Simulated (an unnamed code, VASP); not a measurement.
## FeO (Wuestite): VASP beside the unnamed code

One calculation is typed for both programs; each brings its own data sets and cutoff. How far apart do they land? The cell comes out of the VASP series on this material, whose earlier steps may have relaxed, scaled or displaced it; both programs get it as it stands.

Program: the unnamed code. Level of theory: plane waves, with VASP 6.6.1 beside it; relaxation of cell and atoms at LDA. Results are calculated unless marked as measured.

### Step 1. The structure

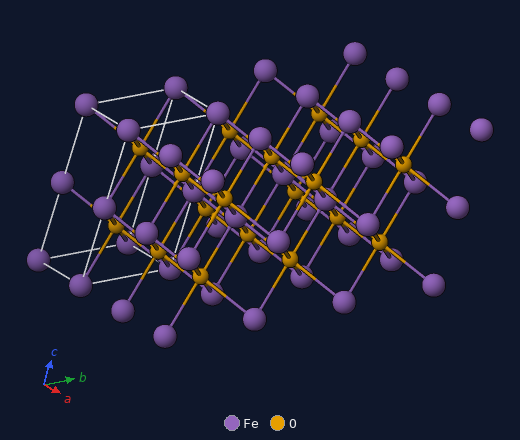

The starting structure, seen slightly off an axis (iron purple, oxygen orange). 3×3×1 cells are drawn. Bonds to atoms that aren't drawn are left out. Some periodic images of atoms are drawn too.

Coordinates:

```cif
data_structure
_symmetry_space_group_name_H-M 'R-3m:H'
_symmetry_Int_Tables_number 166
_cell_length_a 2.7383
_cell_length_b 2.7383
_cell_length_c 8.1250
_cell_angle_alpha 90.000
_cell_angle_beta 90.000
_cell_angle_gamma 120.000
_cell_volume 52.76
loop_
_atom_site_label
_atom_site_type_symbol
_atom_site_symmetry_multiplicity
_atom_site_Wyckoff_symbol
_atom_site_fract_x
_atom_site_fract_y
_atom_site_fract_z
_atom_site_occupancy
Fe1 Fe 3 a 0.00000 0.00000 0.00000 1
O1 O 3 b 0.33333 0.66667 0.16667 1
```

### Step 2. VASP: relaxation of cell and atoms, LDA

The relaxed volume is the usual yardstick between codes: its relative difference is about their pressure difference at one cell divided by the bulk modulus.

Lines of VASP's logs that name or quote its potential files are left out.

File INCAR:

```
SYSTEM = FeO
PREC = Accurate
ENCUT = 520
EDIFF = 1E-06
NELM = 100
ISMEAR = 0
SIGMA = 0.03
LREAL = .FALSE.
ALGO = Normal
GGA = CA
NBANDS = 22
ISPIN = 2
MAGMOM = 3 -3 0 0
LMAXMIX = 4
LORBIT = 11
LWAVE = .FALSE.
LCHARG = .FALSE.
KPAR = 4
IBRION = 2
NSW = 50
ISIF = 3
EDIFFG = -0.004
```

File POSCAR:

```
FeO
1.0
    0.0000000000      1.9362891086      1.9362891086
    1.9362891086      0.0000000000      1.9362891086
    4.4181902457      4.4181902457     -0.5456120286
Fe O
2 2
Direct
    0.0000000000      0.0000000000      0.0000000000
    0.0000000000      0.0000000000      0.5000000000
    0.5000000000      0.5000000000      0.2500000000
    0.5000000000      0.5000000000      0.7500000000
```

File KPOINTS:

```
Automatic mesh
0
Gamma
8 8 8
0 0 0
```

Potentials, in the order of the species: Fe and O (LDA family, release 64).

On the command line:

```bash
$ mpirun -np 4 vasp_std
```

Numbers of over 12 decimals in the logs are rounded to 6 here.

Log:

```text
[banner, memory and clock lines left out]
running    4 mpi-ranks, on    1 nodes
 distrk:  each k-point on    1 cores,    4 groups
 distr:  one band on    1 cores,    1 groups

 POSCAR found type information on POSCAR FeO
 POSCAR found :  2 types and       4 ions
 LDA part: xc-table for (Slater(with rela. corr.)+CA(PZ))
 , standard interpolation
 POSCAR, INCAR and KPOINTS ok, starting setup
 FFT: planning ... GRIDC
 FFT: planning ... GRID_SOFT
 FFT: planning ... GRID
 WAVECAR not read
 entering main loop
       N       E                     dE             d eps       ncg     rms          rms(c)
DAV:   1     0.238929255402E+03    0.23893E+03   -0.13633E+04  5944   0.164E+03
DAV:   2    -0.103756383941E+02   -0.24930E+03   -0.22990E+03  5804   0.356E+02
DAV:   3    -0.370593104276E+02   -0.26684E+02   -0.25055E+02  6966   0.134E+02
DAV:   4    -0.378967650809E+02   -0.83745E+00   -0.83428E+00  6292   0.260E+01
DAV:   5    -0.379143752932E+02   -0.17610E-01   -0.17597E-01  7052   0.350E+00    0.249E+01
DAV:   6    -0.347339559527E+02    0.31804E+01   -0.30637E+01  7950   0.937E+01    0.254E+01
DAV:   7    -0.333069341643E+02    0.14270E+01   -0.92187E+00  7962   0.621E+01    0.134E+01
DAV:   8    -0.333284182321E+02   -0.21484E-01   -0.93252E-01  6916   0.802E+00    0.750E+00
DAV:   9    -0.332725609011E+02    0.55857E-01   -0.18492E-01  9950   0.111E+01    0.193E+00
DAV:  10    -0.332695416670E+02    0.30192E-02   -0.64052E-02  8490   0.659E+00    0.409E-01
DAV:  11    -0.332693999712E+02    0.14170E-03   -0.14629E-02  8892   0.139E+00    0.105E-01
DAV:  12    -0.332694758016E+02   -0.75830E-04   -0.69167E-04  7902   0.243E-01    0.976E-02
DAV:  13    -0.332694633963E+02    0.12405E-04   -0.66489E-05  8300   0.213E-01    0.416E-02
DAV:  14    -0.332694517904E+02    0.11606E-04   -0.54099E-05  8970   0.871E-02    0.906E-03
DAV:  15    -0.332694508662E+02    0.92426E-06   -0.27742E-06  5144   0.223E-02
   1 F= -.33269451E+02 E0= -.33268766E+02  d E =-.332695E+02  mag=    -0.0000
 curvature:   0.00 expect dE= 0.000E+00 dE for cont linesearch  0.000E+00
 trial: gam= 0.00000 g(F)=  0.842E-60 g(S)=  0.162E-03 ort = 0.000E+00 (trialstep = 0.100E+01)
 search vector abs. value=  0.162E-03
 bond charge predicted
       N       E                     dE             d eps       ncg     rms          rms(c)
DAV:   1    -0.332700435317E+02   -0.59174E-03   -0.18862E-02  7200   0.164E+00    0.208E-01
DAV:   2    -0.332695718134E+02    0.47172E-03   -0.11780E-03  7604   0.366E-01    0.137E-01
DAV:   3    -0.332695497397E+02    0.22074E-04   -0.72512E-05  7216   0.126E-01    0.630E-02
DAV:   4    -0.332695335515E+02    0.16188E-04   -0.95400E-06  8740   0.385E-02    0.305E-02
DAV:   5    -0.332695290569E+02    0.44946E-05   -0.45443E-06  6376   0.251E-02    0.881E-03
DAV:   6    -0.332695290972E+02   -0.40315E-07   -0.28570E-07  3298   0.110E-02
   2 F= -.33269529E+02 E0= -.33268846E+02  d E =-.782310E-04  mag=     0.0000
 trial-energy change:   -0.000078  1 .order   -0.000057   -0.000162    0.000048
 step:   0.8487(harm=  0.7708)  dis= 0.00000  next Energy=   -33.269533 (dE=-0.818E-04)
 bond charge predicted
       N       E                     dE             d eps       ncg     rms          rms(c)
DAV:   1    -0.332695441786E+02   -0.15122E-04   -0.42055E-04  7118   0.241E-01    0.308E-02
DAV:   2    -0.332695337499E+02    0.10429E-04   -0.26091E-05  7638   0.548E-02    0.201E-02
DAV:   3    -0.332695332374E+02    0.51251E-06   -0.13814E-06  3660   0.186E-02
   3 F= -.33269533E+02 E0= -.33268850E+02  d E =-.823712E-04  mag=    -0.0000
 curvature:  -0.34 expect dE=-0.405E-05 dE for cont linesearch -0.177E-06
 trial: gam= 0.12988 g(F)=  0.223E-58 g(S)=  0.119E-04 ort =-0.919E-05 (trialstep = 0.970E+00)
 search vector abs. value=  0.122E-04
 reached required accuracy - stopping structural energy minimisation
```

Hardware: 4 MPI ranks of AMD EPYC 7R43 (Zen 3), shared host.

Parts of OUTCAR (step 2):

```text
ion  position               nearest neighbor table
   1  0.000  0.000  0.000-   3 2.08   4 2.08   3 2.08   4 2.08   4 2.08   3 2.08
   2  0.000  0.000  0.500-   3 2.08   4 2.08   3 2.08   4 2.08   3 2.08   4 2.08
   3  0.500  0.500  0.250-   1 2.08   2 2.08   1 2.08   2 2.08   1 2.08   2 2.08
   4  0.500  0.500  0.750-   1 2.08   2 2.08   1 2.08   2 2.08   2 2.08   1 2.08

  LATTYP: Found a trigonal (rhomboedric) cell.
 ALAT       =     5.6427007325
 COS(alpha) =     0.8822485212

 Subroutine GETGRP returns: Found 12 space group operations
 (whereof 12 operations were pure point group operations)

The static configuration has the point symmetry D_3d.

 Found     65 irreducible k-points:

   k-points           NKPTS =     65   k-points in BZ     NKDIM =     65   number of bands    NBANDS=     22

   dimension x,y,z NGX =    20 NGY =   20 NGZ =   48
   dimension x,y,z NGXF=    40 NGYF=   40 NGZF=   96

   ENCUT  =  520.0 eV  38.22 Ry    6.18 a.u.   5.09  5.09 11.66*2*pi/ulx,y,z

   NELECT =      28.0000    total number of electrons

 k-points in reciprocal lattice and weights: Automatic mesh
   0.00000000  0.00000000  0.00000000       0.002
   0.12500000  0.00000000  0.00000000       0.012
   0.25000000  0.00000000  0.00000000       0.012
   0.37500000  0.00000000 -0.00000000       0.012
   0.50000000  0.00000000  0.00000000       0.006
   0.12500000  0.12500000  0.00000000       0.012
   0.25000000  0.12500000 -0.00000000       0.023
   0.37500000  0.12500000 -0.00000000       0.023
   0.50000000  0.12500000  0.00000000       0.023
[...]
0.00000000  0.00000000  0.50000000       0.002
   0.50000000  0.00000000  0.50000000       0.006

 average (electrostatic) potential at core
       1 -43.3462       2 -43.3462       3 -70.6735       4 -70.6735

 E-fermi :   6.8456

 spin component 1
 k-point     1 :       0.0000    0.0000    0.0000
  band No.  band energies     occupation
    ...
     10       4.1496      1.00000
     11       4.1496      1.00000
     12       5.1490      1.00000
     13       5.1490      1.00000
     14       6.2957      1.00000
     15       6.9886      0.00000
     16       6.9886      0.00000
     17       8.8720      0.00000
     18       8.8720      0.00000
     19       8.8818      0.00000
    ...

 k-point     2 :       0.1250    0.0000    0.0000
  band No.  band energies     occupation
    ...
     10       4.2957      1.00000
     11       4.3725      1.00000
     12       5.5681      1.00000
     13       5.6735      1.00000
     14       6.3679      1.00000
     15       6.9233      0.00013
     16       7.1980      0.00000
     17       8.6120      0.00000
     18       8.7045      0.00000
     19       9.7960      0.00000
    ...

 k-point     3 :       0.2500    0.0000    0.0000
  band No.  band energies     occupation
    ...
     10       4.5371      1.00000
     11       4.6984      1.00000
     12       6.0437      1.00000
     13       6.0624      1.00000
     14       6.1666      1.00000
     15       7.1178      0.00000
     16       7.5923      0.00000
     17       8.6312      0.00000
     18       8.6831      0.00000
     19      11.2300      0.00000
    ...

 k-point     4 :       0.3750    0.0000   -0.0000
  band No.  band energies     occupation
    ...
     10       5.0194      1.00000
     11       5.0522      1.00000
     12       5.8080      1.00000
     13       5.8112      1.00000
     14       6.2095      1.00000
     15       7.7168      0.00000
     16       7.9366      0.00000
     17       9.0087      0.00000
     18       9.3121      0.00000
     19      11.7123      0.00000
    ...

 k-point     5 :       0.5000    0.0000    0.0000
  band No.  band energies     occupation
    ...
     10       5.1414      1.00000
     11       5.2444      1.00000
     12       5.5737      1.00000
     13       5.7252      1.00000
     14       6.2487      1.00000
     15       8.1202      0.00000
     16       8.2031      0.00000
     17       9.2270      0.00000
     18       9.6491      0.00000
     19      11.3940      0.00000
    ...

 k-point     6 :       0.1250    0.1250    0.0000
  band No.  band energies     occupation
    ...
     10       4.3480      1.00000
     11       4.5974      1.00000
     12       5.2483      1.00000
     13       5.5800      1.00000
     14       6.4411      1.00000
     15       6.9769      0.00000
     16       7.1213      0.00000
     17       8.2756      0.00000
     18       8.9112      0.00000
     19      10.1794      0.00000
    ...

  Total       -0.0152104     -0.0152104     -0.0152104      0.0069547     -0.0069547     -0.0069547
  in kB       -0.6918061     -0.6918061     -0.6918061      0.3163161     -0.3163161     -0.3163161
  external PRESSURE =      -0.6918061 kB  Pullay stress =       0.0000000 kB

  energy-cutoff  :      520.00
  volume of cell :       35.23
      direct lattice vectors                 reciprocal lattice vectors
    -0.000000000  1.936563167  1.936563167    -0.243101324  0.273277391  0.243101324
     1.936563167 -0.000000000  1.936563167     0.273277391 -0.243101324  0.243101324
     4.422031238  4.422031238 -0.548904904     0.106462629  0.106462629 -0.106462629

 POSITION                                       TOTAL-FORCE (eV/Angst)
 -----------------------------------------------------------------------------------
      0.00000      0.00000      0.00000         0.000000      0.000000     -0.000000
      2.21102      2.21102     -0.27445         0.000000      0.000000     -0.000000
      2.07379      2.07379      1.79934        -0.000000      0.000000      0.000000
      4.28481      4.28481      1.52488        -0.000000     -0.000000     -0.000000
 -----------------------------------------------------------------------------------
    total drift:                                0.000000      0.000000     -0.000000

  FREE ENERGIE OF THE ION-ELECTRON SYSTEM (eV)
  ---------------------------------------------------
  free  energy   TOTEN  =       -33.2695332374 eV

  energy  without entropy=      -33.2681667367  energy(sigma->0) =      -33.26884999

 reached required accuracy - stopping structural energy minimisation

 total charge
# of ion       s       p       d       tot
------------------------------------------
    1        0.333   0.450   6.253   7.035
    2        0.333   0.450   6.253   7.035
    3        1.556   3.431   0.000   4.987
    4        1.556   3.431   0.000   4.987
--------------------------------------------------
tot          3.778   7.761  12.505  24.044

 magnetization (x)
# of ion       s       p       d       tot
------------------------------------------
    1       -0.005  -0.011   3.180   3.165
    2        0.005   0.011  -3.180  -3.165
    3        0.000   0.000   0.000   0.000
    4        0.000   0.000   0.000   0.000
--------------------------------------------------
tot          0.000   0.000   0.000   0.000

[... 1 further part left out ...]
```

CONTCAR:

```
FeO
   1.00000000000000
    -0.0000000000000241    1.9365631669348018    1.9365631669348500
     1.9365631669348018   -0.0000000000000241    1.9365631669348500
     4.4220312381873219    4.4220312381873219   -0.5489049044178016
  Fe              O
     2     2
Direct
     0.0000000000000000    0.0000000000000000    0.0000000000000000
     0.0000000000000000    0.0000000000000000    0.5000000000000000
     0.5000000000000000    0.5000000000000000    0.2500000000000000
     0.5000000000000000    0.5000000000000000    0.7500000000000000
```

(Part 1 of 2 ends here.)

[Lines on the potential files, build, host, timing and source positions are cut from VASP's logs without a mark.]

[Logs are printed without paths, hosts, clocks, repeated set-up lines and the standing remarks that a program may print on its own settings, such as how far it seeks lower states.]

[Hosts, paths, dates, database ids (printed as entryN), source tags and the programs' standing remarks are cut or masked in the printed files.]
